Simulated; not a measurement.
Run report: GdMg, single-point calculation

GdMg (Pm-3m, 4 atoms in the cell), computed with DFT, PBE, all-electron LAPW, spin-polarised.

The structure derives from an entry of the Crystallography Open Database. Figures and captions count atoms from 1; the log counts them from 0 in places.

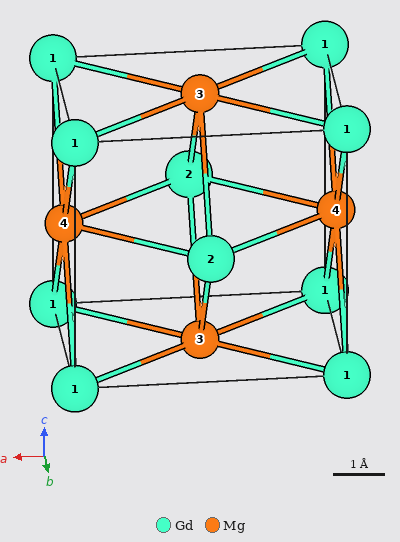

The input geometry (ball-and-stick view of the cell of the calculation, seen at an oblique angle; atoms are numbered from 1 in the order of the input). Near neighbours in the crystal (not all of them lie inside the picture): Gd has 8 Mg at 3.31 Å; Mg has 8 Gd at 3.31 Å.

Results in brief

- outcome: converged
- space group (tolerance 0.01 Å): Pm-3m (221)
- electrons in bands (core shells apart): 76
- free energy: −624289.7535 eV
- Fermi energy: 10.537 eV
- net moment of the cell: 0.00 μB
- integrated absolute moment: 15.15 μB
- pressure: 0.25 GPa
- largest force (length of the vector): under 0.001 eV/Å
- hardware: 2 threads of Intel Xeon (Sapphire Rapids), 64 GiB of memory available, shared host
- wall time: 24 s (CPU time 45 s)
- peak memory: 0.88 GiB

Notes

Settings chosen away from the usual ones: basis.xc_grid = 1. The electronic state found may not be the lowest one. Warnings of the run: another magnetic order may lie lower.

Input
```yaml
crystal:
  lattice:
    - [0.0, 3.824, 3.824]
    - [3.824, 0.0, 0.0]
    - [0.0, 3.824, -3.824]
  atoms:
    - { symbol: Gd, position: [0.0, 0.0, 0.0], spin: 7.0 }
    - { symbol: Gd, position: [0.5, 0.0, 0.5], spin: -7.0 }
    - { symbol: Mg, position: [0.5, 0.5, 0.0] }
    - { symbol: Mg, position: [0.0, 0.5, 0.5] }
magnetization:
  spin_polarized: true
kpoints:
  mp_grid: { grid: [6, 8, 6] }
scf:
  occupations: { method: fermi_dirac, width: 0.05 }
hamiltonian:
  xc: pbe
  pseudopotentials: { kind: all_electron, lapw: { basis_error: 0.001 } }
output:
  forces: true
  stress: true
  eigenvalues: true
  populations: true
basis:
  xc_grid: 1
```

Launched with:
```bash
dft run input.yaml --threads 2 --pin off --max-ram 6144MiB --backend cpu --events-out ev --progress --plain --runs-dir out
```

Log
```
Gd: projections on atomic orbitals take those of the free atom 1s2 2s2 2p6 3s2 3p6 3d10 4s2 4p6 4d10 4f7 5s2 5p6 5d1 6s2, of charge +0.00 (hamiltonian.pseudopotentials.projection_atoms)
Mg: projections on atomic orbitals take those of the free atom 1s2 2s2 2p6 3s2, of charge +0.00 (hamiltonian.pseudopotentials.projection_atoms)
LAPW: plane waves up to 6.080 Å⁻¹, error target 1.0e-3 eV per atom; small_component_spin mean_spin; Mg in spheres of 1.447 Å, 10 of its electrons in bands, Dirac shells []; Gd in spheres of 1.865 Å, 28 of its electrons in bands, Dirac shells [] (how accurate: hamiltonian.pseudopotentials.lapw.basis_error, Limitations)
Engine: dft, x86_64-unknown-linux-gnu
Pseudopotentials: kind: all_electron
Pseudopotential: Gd, LAPW, valence charge 28, lapw/all_electron/scalar/gaussian/Gd, Koelling and Harmon's equation, gaussian nucleus
Pseudopotential: Mg, LAPW, valence charge 10, lapw/all_electron/scalar/gaussian/Mg, Koelling and Harmon's equation, gaussian nucleus
Functional definition: PBE
  parameter kappa = 0.804
  parameter beta = 0.06672455060314922
  exchange = pbe_x(kappa = kappa, mu = beta*pi^2/3)
  correlation = pbe_c(beta = beta)
Crystal: 4 atoms, lattice volume = 111.837 Å³
Basis set: ecut = 140.8551815085554 eV, 431 PW (Γ), exchange–correlation at level 1
Bands: 54, of which v1, the nominal top of the filled ones, is band 38 counted from 1 (37 counted from 0)
Symmetry: 16 space group operations
Space group: P4/mmm (ITA 123), of the structure as read, at distance tolerance 4.8e-5 Å
Magnetic group: BNS 123.349 (UNI 1009), of the structure as read, at distance tolerance 4.8e-5 Å
k-points: 50 of 288
Non-local potential: Gd, projectors of the file, none
Non-local potential: Mg, projectors of the file, none
Initial density: superposition of atomic densities (chi_scale 0.1, normalization cell)
Starting moments: Σ|m| = 14 μB on 2 of 4 sites
Starting magnetic order: antiferromagnet; a translation exchanges its spin sublattices: spin-degenerate at every k-point
Initial wavefunctions: plane waves of lowest kinetic energy (no species holds an atomic orbital)
Functional: x = pbe(κ = 0.804, μ = 0.2195149727645171), c = pbe(β = 0.06672455060314922)
iter 1 solved again at ethr=1.29e-4 eV; its pass at ethr=1.00e-1 eV (dr2=9.78e-2 eV) is discarded
SCF iter   1: F=—  HF=-624289.513308 eV  |F-HF|=—  |Δ(HF+E_count)|=         —  Δρ=5.78e-3 (↑5.78e-3 ↓5.78e-3)  dr2=9.82e-2  dr2_m=1.52e-2  M=0.000 μB ∫|m|=14.710 μB  β_m=0.30  ethr=1.29e-4  ⟨swp⟩=2.9  Hψ=17639  notcnv=0
Mixer restart at iter 1: flushing history
preconditioner: auto → Kerker (q_TF=auto, 2.558 Å⁻¹)  [metal: Δε(μ)=0.000 eV  Ē_g=5.101 eV  σ=0.050 eV  W_gap=0.00  n_scr=30 (ndim 8)  ℏωp=17.2 eV  f_vac=0.000  D(μ)=5.52/eV (n_scr^D=46)]
spin=Collinear: Kerker preconditioning applied to the charge; magnetization (m = ρ↑ − ρ↓) channel mixes plain (no charge-response kernel on spin).
SCF iter   2: F=—  HF=-624289.470963 eV  |F-HF|=—  |Δ(HF+E_count)|=   4.23e-2  Δρ=4.78e-3 (↑4.78e-3 ↓4.78e-3)  dr2=6.69e-2  dr2_m=1.04e-2  M=0.000 μB ∫|m|=14.803 μB  β_m=0.53  ethr=1.29e-4  ⟨swp⟩=2.1  Hψ=8044  notcnv=0
SCF iter   3: F=—  HF=-624289.652304 eV  |F-HF|=—  |Δ(HF+E_count)|=   1.81e-1  Δρ=2.31e-3 (↑2.31e-3 ↓2.31e-3)  dr2=2.41e-2  dr2_m=2.07e-3  M=0.000 μB ∫|m|=14.963 μB  β_m=0.46  ethr=8.80e-5  ⟨swp⟩=2.8  Hψ=8309  notcnv=0
SCF iter   4: F=—  HF=-624289.698619 eV  |F-HF|=—  |Δ(HF+E_count)|=   4.63e-2  Δρ=1.41e-3 (↑1.41e-3 ↓1.41e-3)  dr2=8.94e-3  dr2_m=6.66e-4  M=0.000 μB ∫|m|=15.021 μB  β_m=0.73  ethr=3.17e-5  ⟨swp⟩=2.2  Hψ=7901  notcnv=0
SCF iter   5: F=—  HF=-624289.746892 eV  |F-HF|=—  |Δ(HF+E_count)|=   4.83e-2  Δρ=8.46e-4 (↑8.46e-4 ↓8.46e-4)  dr2=2.46e-3  dr2_m=3.20e-4  M=0.000 μB ∫|m|=15.060 μB  β_m=0.80  ethr=1.18e-5  ⟨swp⟩=3.0  Hψ=8231  notcnv=0
iter 6 solved again at ethr=8.59e-8 eV; its pass at ethr=3.24e-6 eV (dr2=6.53e-5 eV) is discarded
SCF iter   6: F=—  HF=-624289.753335 eV  |F-HF|=—  |Δ(HF+E_count)|=   6.44e-3  Δρ=1.37e-4 (↑1.37e-4 ↓1.37e-4)  dr2=6.43e-5  dr2_m=1.21e-5  M=0.000 μB ∫|m|=15.117 μB  β_m=0.74  ethr=8.59e-8  ⟨swp⟩=3.9  Hψ=13725  notcnv=0
SCF iter   7: F=—  HF=-624289.753324 eV  |F-HF|=—  |Δ(HF+E_count)|=   1.06e-5  Δρ=9.07e-5 (↑9.07e-5 ↓9.07e-5)  dr2=3.63e-5  dr2_m=3.95e-6  M=0.000 μB ∫|m|=15.125 μB  β_m=0.87  ethr=8.46e-8  ⟨swp⟩=3.0  Hψ=8223  notcnv=0
SCF iter   8: F=—  HF=-624289.753426 eV  |F-HF|=—  |Δ(HF+E_count)|=   1.02e-4  Δρ=4.79e-5 (↑4.79e-5 ↓4.79e-5)  dr2=5.52e-6  dr2_m=1.84e-6  M=0.000 μB ∫|m|=15.137 μB  β_m=0.94  ethr=4.77e-8  ⟨swp⟩=3.1  Hψ=8352  notcnv=0
SCF iter   9: F=—  HF=-624289.753479 eV  |F-HF|=—  |Δ(HF+E_count)|=   5.32e-5  Δρ=2.10e-5 (↑2.10e-5 ↓2.10e-5)  dr2=3.32e-7  dr2_m=4.06e-7  M=0.000 μB ∫|m|=15.145 μB  β_m=0.97  ethr=7.26e-9  ⟨swp⟩=3.0  Hψ=8388  notcnv=0
SCF iter  10: F=—  HF=-624289.753489 eV  |F-HF|=—  |Δ(HF+E_count)|=   9.73e-6  Δρ=7.39e-6 (↑7.39e-6 ↓7.39e-6)  dr2=9.37e-8  dr2_m=3.45e-8  M=0.000 μB ∫|m|=15.149 μB  β_m=0.89  ethr=4.37e-10  ⟨swp⟩=3.3  Hψ=8773  notcnv=0
SCF iter  11: F=—  HF=-624289.753493 eV  |F-HF|=—  |Δ(HF+E_count)|=   3.64e-6  Δρ=3.65e-6 (↑3.65e-6 ↓3.65e-6)  dr2=4.27e-8  dr2_m=8.85e-9  M=0.000 μB ∫|m|=15.150 μB  β_m=0.95  ethr=1.23e-10  ⟨swp⟩=3.0  Hψ=8716  notcnv=0
SCF iter  12: F=—  HF=-624289.753494 eV  |F-HF|=—  |Δ(HF+E_count)|=   1.04e-6  Δρ=1.26e-6 (↑1.26e-6 ↓1.26e-6)  dr2=9.04e-9  dr2_m=2.71e-10  M=0.000 μB ∫|m|=15.152 μB  β_m=0.97  ethr=5.61e-11  ⟨swp⟩=3.0  Hψ=8443  notcnv=0
SCF iter  13: F=-624289.753494 eV  HF=-624289.753494 eV  |F-HF|=1.14e-8  |Δ(HF+E_count)|=   6.75e-9  Δρ=6.14e-7 (↑6.14e-7 ↓6.14e-7)  dr2=6.64e-10  dr2_m=2.93e-10  M=0.000 μB ∫|m|=15.152 μB  ethr=1.19e-11  ⟨swp⟩=2.7  Hψ=8008  notcnv=0
SCF 1 converged in 13 iterations: F = -624289.753494 eV  dr2 = 6.64e-10
```

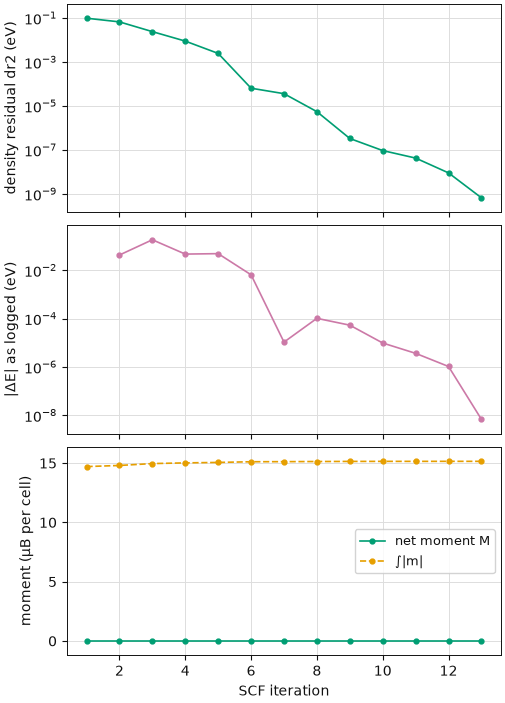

Convergence of the self-consistent field: density residual dr2, size of the energy change and magnetic moment against the SCF iteration. The residual falls at every step. The net moment stays at 0.0 μB per cell.

```
WARN: an SCF from ferromagnetic starting moments (-7.00, -7.00, 0.00, 0.00 Bohr magnetons, atom by atom) was not made, by what the run has read of turns of its moments that order reads lower: the deck asks for what bars it, or types moments that do (magnetization.spin_polarized, in the input reference, names some of the keys), or the run goes by scf.lower_state_search: light, the default, which as a rule tries one only behind a close that has lost an order of both signs, or on which an open d or half-filled 4f shell of a PAW file has lost a moment that was set nearer to Hund's than to what is left; or, under a Hubbard U, one that names an f shell that the input leaves bare beside given moments, or a larger moment for a shell of low spin that is given one. standard, with a start from the atoms, tries one behind each close (in a relaxation, ahead of its steps or at their end). To set out from that order, type those moments (crystal.atoms[].spin; where shells were raised to Hund's moment, beside crystal.symmetry.detect: false) under scf.lower_state_search: light. The bands of the close that named these starting moments, or of the one ahead of a search that led to it (under cold or Methfessel-Paxton smearing those of the Gaussian ahead of it) read a cost of -17.33 meV for the turn to them, carried on from a small turn
SCF converged after 13 iterations
Magnetization: 0.0000 μB (38.0000 up, 38.0000 down)
Absolute magnetization: 15.1516 μB (∫|ρ↑−ρ↓|)
Spin contamination: 7.2745 ħ² per cell (⟨S²⟩ above its minimum at these occupations)
Per-site moments (μB) at R_I (Å): [(7.3730473815251045, 1.864592511539281), (-7.3730473815251045, 1.864592511539281), (0.0, 1.4470885831845182), (0.0, 1.4470885831845182)]
Free energy (F): -624289.753494 eV
Harris-Foulkes:  -624289.753494 eV  (|F-HF|=1.14e-8)
Internal energy: -624289.704054 eV  (E = F + TS)
E sigma→0 (E₀):  -624289.728774 eV
Entropy (-TS):   -0.049440 eV (-12.360 meV/atom)
Fermi energy:    10.536595 eV
--- Per-component energies (eV) ---
  E_band       = -3336.658967
  E_kinetic    = 677663.620078
  E_xc         = -14505.132536
  E_electrostatic = -1287448.191596  (all electrons and nuclei)
  E_smearing   = -0.049440  (= −TS)
  E_closure    = 0.000000  (closes the sum)
  E_atoms      = -624258.136486  (free atoms, spherical and without spin; not in F)
  Σ components = -624289.753494   (vs F -624289.753494, Δ=0.00e0)
  Basis errors (estimates in eV, not in F): energy 2.9e-4 per atom: plane waves 2.0e-4 (1.0e-4 summed), levels above the bands 1.8e-45, relativity 1.3e-7, radial functions 8.6e-5, core shells 8.8e-8; eigenvalues (radial functions only) 2.5e-6; not estimated: angular momenta, meshes, grids; target (lapw.basis_error) 1.0e-3; muffin-tin radii Mg 1.447 Å, Gd 1.865 Å
--- Forces (eV/Å), atoms counted from 1 ---
  atom   1  Gd     0.00000000     0.00000000    -0.00000000
  atom   2  Gd     0.00000000     0.00000000    -0.00000000
  atom   3  Mg     0.00000000    -0.00000000    -0.00000000
  atom   4  Mg     0.00000000    -0.00000000    -0.00000000
  max |Σ_I F_I| component: 1.23e-31 eV/Å
--- Stress (GPa, compression-positive) ---
        0.014903      -0.000000      -0.000000
       -0.000000       0.360439       0.000000
       -0.000000       0.000000       0.360439
  P = ⅓ Tr σ = 0.2453 GPa (2.453 kbar)
--- Band table (eV; the first three rows and the last of 100) ---
  k-point 0 ↑: bands = ["-133.0352", "-133.0337", "-133.0278", "-133.0278", "-133.0175", "-127.1395", "-127.1395", "-127.1377", "-127.1350", "-127.1324", "-64.8673", "-64.8672", "-34.7487", "-31.6312", "-31.6312", "-31.6235", "-31.6232", "-31.6198", "-31.6198", "-31.5872", "-12.1787", "-12.1787", "-12.0890", "-9.8356", "-9.8356", "-9.6802", "4.9282", "5.7754", "5.7754", "5.7911", "5.8090", "5.8129", "5.8129", "5.8207", "7.8497", "9.7575", "10.2275", "10.5775", "10.5775", "10.6576", "10.9774", "10.9774", "11.0088", "11.0346", "11.0526", "11.1732", "11.1732", "12.6435", "12.6435", "14.4027", "14.5965", "14.5965", "15.4299", "15.4498"]
  k-point 1 ↑: bands = ["-133.0352", "-133.0337", "-133.0278", "-133.0278", "-133.0175", "-127.1395", "-127.1395", "-127.1377", "-127.1350", "-127.1324", "-64.8673", "-64.8672", "-34.7487", "-31.6311", "-31.6311", "-31.6235", "-31.6234", "-31.6232", "-31.6198", "-31.5836", "-12.1793", "-12.1777", "-12.0890", "-9.8398", "-9.8372", "-9.6803", "5.1132", "5.7744", "5.7753", "5.7914", "5.8092", "5.8107", "5.8132", "5.8205", "7.8304", "9.4080", "10.2632", "10.3752", "10.5795", "10.8997", "10.9746", "10.9754", "11.0044", "11.0340", "11.0509", "11.1467", "11.5073", "12.6209", "12.7185", "13.6745", "14.0607", "14.4761", "15.4284", "15.6771"]
  k-point 2 ↑: bands = ["-133.0352", "-133.0337", "-133.0278", "-133.0278", "-133.0175", "-127.1395", "-127.1395", "-127.1377", "-127.1350", "-127.1324", "-64.8673", "-64.8672", "-34.7487", "-31.6311", "-31.6310", "-31.6290", "-31.6234", "-31.6233", "-31.6199", "-31.5779", "-12.1804", "-12.1758", "-12.0889", "-9.8481", "-9.8404", "-9.6803", "5.6402", "5.7739", "5.7750", "5.7918", "5.8067", "5.8095", "5.8138", "5.8201", "7.3515", "9.3346", "10.3505", "10.4501", "10.5763", "10.9315", "10.9366", "10.9621", "10.9959", "11.0262", "11.0536", "11.0910", "11.8156", "12.5929", "12.6601", "12.9021", "13.5271", "14.2049", "15.3676", "15.6725"]
  k-point 49 ↓: bands = ["-133.0352", "-133.0337", "-133.0278", "-133.0278", "-133.0175", "-127.1395", "-127.1395", "-127.1377", "-127.1350", "-127.1324", "-64.8672", "-64.8672", "-34.7390", "-31.6320", "-31.6299", "-31.6253", "-31.6253", "-31.6208", "-31.6187", "-31.5750", "-12.3041", "-12.1611", "-12.1611", "-9.9404", "-9.8089", "-9.8089", "5.7633", "5.7781", "5.8006", "5.8006", "5.8013", "5.8267", "5.8267", "7.8337", "7.8337", "10.0622", "10.1440", "10.2423", "10.5949", "10.5949", "10.9631", "10.9921", "11.0450", "11.0450", "11.1392", "11.1961", "11.2183", "11.2183", "12.3502", "12.7958", "12.7958", "13.2604", "15.4277", "16.0495"]
--- Löwdin populations: 4 sites ---
  site symbol       q [e]    m [muB]
     0     Gd     64.6474     7.5937
     1     Gd     64.6474    -7.5937
     2     Mg     10.9935     0.0000
     3     Mg     10.9935     0.0000
  spilling = 0.004725 (of n_electrons = 152.000000)
```

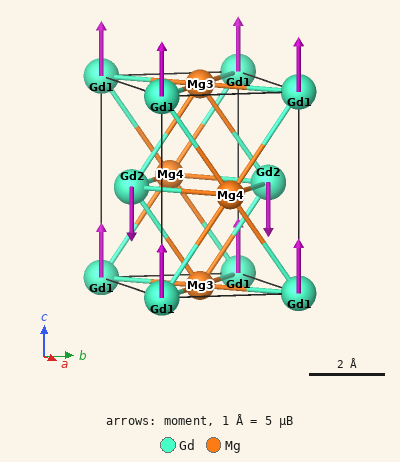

Magnetic moments of the sites as pink arrows (ball-and-stick view of the cell of the calculation, seen slightly off an axis; atoms are numbered from 1 in the order of the input); small moments hardly show. The run is collinear, so the axis drawn is arbitrary. Site moments: Gd1 (7.37 μB); Gd2 (−7.37 μB). They are counted near the atoms and needn't add up to the moment of the cell.
